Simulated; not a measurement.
## Run report: KF, single-point calculation

KF (Pm-3m, 2 atoms in the cell), computed with DFT, r2SCAN, plane waves, PAW, no spin polarisation.

The structure derives from a Materials Project entry. Figures and captions count atoms from 1; the log counts them from 0 in places.

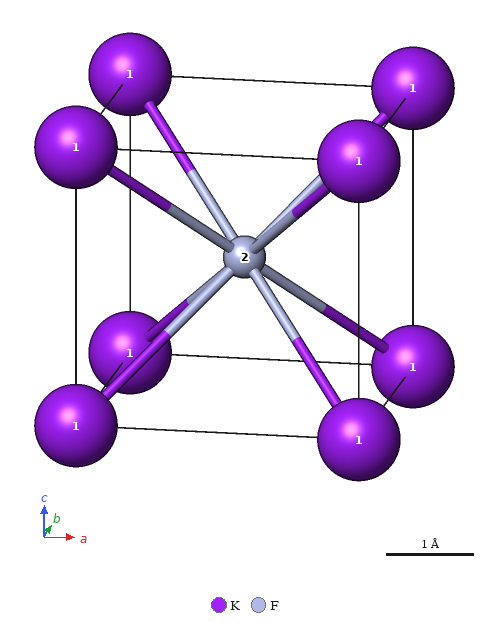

Fig. 1: The structure as given in the input (ball-and-stick view of the cell of the calculation, seen slightly off an axis; atoms are numbered from 1 in the order of the input). Near neighbours in the crystal (not all of them lie inside the picture): K has 8 F at 2.89 Å; F has 8 K at 2.89 Å.

The input
```yaml
crystal:
  lattice:
    - [3.3418628152, 0.0, 0.0]
    - [0.0, 3.3418628152, 0.0]
    - [0.0, 0.0, 3.3418628152]
  atoms:
    - { symbol: K, position: [0.0, 0.0, 0.0] }
    - { symbol: F, position: [0.5, 0.5, 0.5] }
basis:
  ecutwfc: "700 eV"
kpoints:
  mp_grid: { grid: [8, 8, 8] }
hamiltonian:
  xc: r2scan
scf:
  occupations: { method: gaussian, width: 0.02 }
  mixing: { algorithm: broyden, beta: 0.1, ndim: 4 }
output:
  forces: true
  eigenvalues: true
  stress: true
```

Run on 1 thread of an x86-64 CPU, shared host.

Launch command:
```bash
dft run input.yaml --threads 1 --pin off --max-ram 1331MiB --backend cpu --events-out ev --progress --plain --runs-dir out
```

What the program printed
```
Engine: dft, x86_64-unknown-linux-gnu
Pseudopotentials: kind: paw
Pseudopotential: K, paw, valence charge 9, recommended cutoff 500 eV (meta_gga), K.paw
Pseudopotential: F, paw, valence charge 7, recommended cutoff 500 eV (meta_gga), F.paw
Functional definition: r2SCAN
  parameter k0 = 0.174
  parameter k1 = 0.065
  parameter a1 = 4.9479
  exchange = r2scan_x(k0 = k0, k1 = k1, a1 = a1)
  correlation = r2scan_c
Crystal: 2 atoms, lattice volume = 37.322 Å³
Basis set: ecut = 700 eV, 1551 PW (Γ), exchange–correlation on 120×120×120 points (64 copies of the dense FFT grid, shifted against one another)
Bands: 12, of which v1, the nominal top of the filled ones, is band 8 counted from 1 (7 counted from 0)
Symmetry: 48 space group operations
Space group: Pm-3m (ITA 221), of the structure as read, at distance tolerance 3.3e-5 Å
k-points: 35 of 512
Non-local potential: K, projectors of the file, l = 0: 3, l = 1: 2, l = 2: 2
Non-local potential: F, projectors of the file, l = 0: 2, l = 1: 2, l = 2: 1
PAW form: soft (Blöchl's): semilocal exchange-correlation on the pseudo side does not see the compensation charge
PAW frozen core: K, regenerated for the run's functional (the file was generated under x = pbe(κ = 0.804, μ = 0.2195149727645171), c = pbe(β = 0.06672455060314922))
PAW frozen core: F, regenerated for the run's functional (the file was generated under x = pbe(κ = 0.804, μ = 0.2195149727645171), c = pbe(β = 0.06672455060314922))
PAW one-centre angular grid: K, 302 points (default); XC on 160 Gauss nodes
PAW one-centre angular grid: F, 302 points (default); XC on 160 Gauss nodes
Initial density: superposition of atomic densities (neutral atoms: chi_scale 0, normalization atom), corrected by the library's trained network
Initial wavefunctions: pseudopotential atomic-orbital guess
Functional: x = r2scan, c = r2scan; τ floored in thin density (d = 2e-4 eV/Å³)
SCF iter   1: F=—  HF=-2354.966507 eV  |F-HF|=—  |Δ(HF+E_count)|=         —  Δρ=7.21e-3  dr2=1.74e-2  dr2_τ=2.41e-2  ethr=1.77e-3  ⟨swp⟩=6.5  Hψ=2876  notcnv=0
preconditioner: auto → none  [insulator: Δε(μ)=6.909 eV  Ē_g=18.654 eV  σ=0.020 eV  W_gap=1.00  n_scr=6 (ndim 4)  ℏωp=22.7 eV  f_vac=0.000  D(μ)=0.00/eV (n_scr^D=0)  ε∞_Penn≈2.5]
SCF iter   2: F=—  HF=-2355.005582 eV  |F-HF|=—  |Δ(HF+E_count)|=   3.91e-2  Δρ=5.57e-3  dr2=1.01e-2  dr2_τ=5.84e-4  ethr=1.09e-4  ⟨swp⟩=2.9  Hψ=1131  notcnv=0  κ⁻¹=1.0e0(r=1)
SCF iter   3: F=—  HF=-2355.003730 eV  |F-HF|=—  |Δ(HF+E_count)|=   1.85e-3  Δρ=3.62e-3  dr2=2.92e-3  dr2_τ=2.19e-4  ethr=6.29e-5  ⟨swp⟩=2.1  Hψ=574  notcnv=0  κ⁻¹=1.0e-1(r=2)
SCF iter   4: F=—  HF=-2355.003125 eV  |F-HF|=—  |Δ(HF+E_count)|=   6.05e-4  Δρ=2.89e-3  dr2=7.07e-4  dr2_τ=1.31e-4  ethr=1.83e-5  ⟨swp⟩=2.2  Hψ=685  notcnv=0  κ⁻¹=1.9e-3(r=3)
SCF iter   5: F=—  HF=-2355.003011 eV  |F-HF|=—  |Δ(HF+E_count)|=   1.15e-4  Δρ=2.08e-3  dr2=3.71e-4  dr2_τ=6.74e-5  ethr=4.42e-6  ⟨swp⟩=1.0  Hψ=420  notcnv=0  κ⁻¹=1.4e-3(r=4)
SCF iter   6: F=—  HF=-2355.002936 eV  |F-HF|=—  |Δ(HF+E_count)|=   7.49e-5  Δρ=4.56e-4  dr2=3.00e-5  dr2_τ=4.71e-6  ethr=2.32e-6  ⟨swp⟩=2.0  Hψ=765  notcnv=0  κ⁻¹=7.5e-4(r=4)
SCF iter   7: F=—  HF=-2355.002936 eV  |F-HF|=—  |Δ(HF+E_count)|=   2.77e-7  Δρ=4.06e-4  dr2=2.04e-5  dr2_τ=3.85e-6  ethr=1.87e-7  ⟨swp⟩=1.0  Hψ=420  notcnv=0  κ⁻¹=2.8e-4(r=4)
SCF iter   8: F=—  HF=-2355.002933 eV  |F-HF|=—  |Δ(HF+E_count)|=   2.77e-6  Δρ=3.89e-5  dr2=1.55e-7  dr2_τ=5.76e-8  ethr=1.28e-7  ⟨swp⟩=2.0  Hψ=595  notcnv=0  κ⁻¹=3.1e-4(r=4)
SCF iter   9: F=—  HF=-2355.002933 eV  |F-HF|=—  |Δ(HF+E_count)|=  9.07e-10  Δρ=3.65e-5  dr2=1.08e-7  dr2_τ=5.13e-8  ethr=6.25e-10  ⟨swp⟩=4.8  Hψ=1915  notcnv=0  κ⁻¹=2.4e-5(r=4)
SCF iter  10: F=-2355.002933 eV  HF=-2355.002933 eV  |F-HF|=5.03e-8  |Δ(HF+E_count)|=   4.42e-8  Δρ=2.77e-5  dr2=6.42e-8  dr2_τ=3.06e-8  ethr=6.25e-10  ⟨swp⟩=3.2  Hψ=1224  notcnv=0
SCF 1 converged in 10 iterations: F = -2355.002933 eV  dr2 = 6.42e-8
  greatest PAW one-centre occupation: 0.989 electrons in one spin orbital (limit 2), on the K atom at site 0 (counted from 0), in its partial waves of l = 0
```

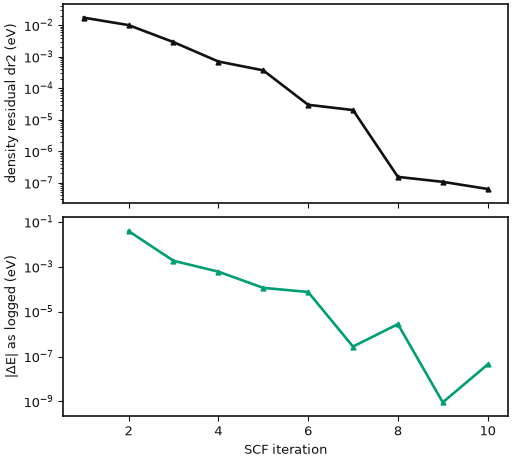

Fig. 2: Convergence of the self-consistent field: density residual dr2 and size of the energy change against the SCF iteration. The residual falls at every step.

```
SCF converged after 10 iterations
Stability not checked: this state was not tested for a lower state beside it, because the mixer in use, unlike msr1, does not test its closes by its own steps (another_mixer; see scf.mixing.algorithm and scf.lower_state_search)
Free energy (F): -2355.002933 eV
Harris-Foulkes:  -2355.002933 eV  (|F-HF|=5.03e-8)
Internal energy: -2355.002933 eV  (E = F + TS)
E sigma→0 (E₀):  -2355.002933 eV
Fermi energy:    4.890507 eV
--- Per-component energies (eV) ---
  E_band       = -137.792353
  E_kinetic    = 462.255155
  E_local      = -1063.007615  (includes V_loc(G=0)·N_el)
  E_nonlocal   = 84.774423
  E_hartree    = 378.120386
  E_xc         = -214.230586
  E_vxc        = -304.418702  (∫ρ·V_xc dr)
  E_paw        = -990.334692  (= ΣΔE_a)
  E_vpaw       = -93.812172  (= ΣTr[D̂ρ^β])
  E_aug_tail   = 0.000157  (compensation charges beyond the density's cutoff)
  E_vtau       = 20.174813  (kinetic-family band-sum trace: ∫τ·v_τ [+ j·A + Jᵃ·Aᵃ] dr)
  E_ewald      = -1012.352585
  E_core_change = -0.227577  (= ΣΔE_core)
  E_smearing   = -0.000000  (= −TS)
  E_closure    = -0.000000  (closes the sum)
  Σ components = -2355.002933   (vs F -2355.002933, Δ=0.00e0)
--- Forces (eV/Å), atoms counted from 1 ---
  atom   1  K     -0.00000000    -0.00000000    -0.00000000
  atom   2  F      0.00000000     0.00000000     0.00000000
  max |Σ_I F_I| component: 1.50e-29 eV/Å
--- Stress (GPa, compression-positive) ---
       -4.398050       0.000000       0.000000
        0.000000      -4.398050       0.000000
        0.000000       0.000000      -4.398050
  P = ⅓ Tr σ = -4.3980 GPa (-43.980 kbar)
--- Band table (eV; the first three rows and the last of 35) ---
  k-point 0: bands = ["-26.5682", "-18.3959", "-8.9121", "-8.9121", "-8.9121", "1.5164", "1.5164", "1.5164", "8.2075", "10.4943", "10.4943", "15.7218"]
  k-point 1: bands = ["-26.5548", "-18.3969", "-9.0024", "-8.8997", "-8.8997", "1.3434", "1.5056", "1.5056", "8.5953", "10.6084", "10.8091", "15.4837"]
  k-point 2: bands = ["-26.5221", "-18.3997", "-9.2125", "-8.8693", "-8.8693", "0.9656", "1.4787", "1.4787", "9.5736", "10.9111", "11.5957", "14.9881"]
  k-point 34: bands = ["-26.3221", "-18.2629", "-9.3971", "-9.3971", "-9.3971", "0.6820", "0.6820", "0.6820", "12.4864", "12.4864", "12.4864", "16.9883"]
```

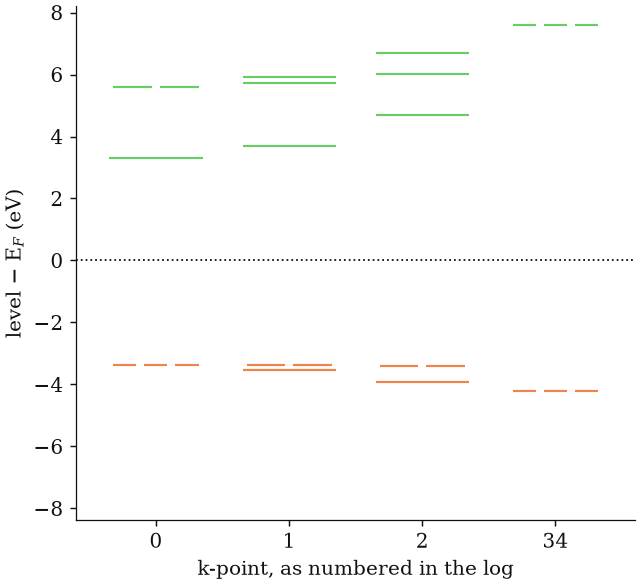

Fig. 3: Kohn–Sham levels near the Fermi level (dotted) at the few k-points that the log prints; levels within 0.02 eV of each other stand side by side. Among these points the highest filled and lowest empty levels are 6.69 eV apart; the gap on the full mesh, 6.63 eV, has an edge at a point that isn't printed.

Results in brief

```csv
quantity,value
outcome,converged
space group (tolerance 0.01 Å),Pm-3m (221)
electrons treated,16
free energy,−2355.0029 eV
Fermi energy,4.891 eV
gap on the k-point mesh,6.63 eV
pressure,−4.40 GPa
largest force (length of the vector),under 0.001 eV/Å
wall time,9.6 s
peak memory,0.44 GiB
```

Remarks

Settings chosen away from the usual ones: basis.ecutwfc set to 700 eV (from 500); scf.mixing.algorithm set to broyden; scf.mixing.beta set to 0.1; scf.mixing.ndim set to 4.
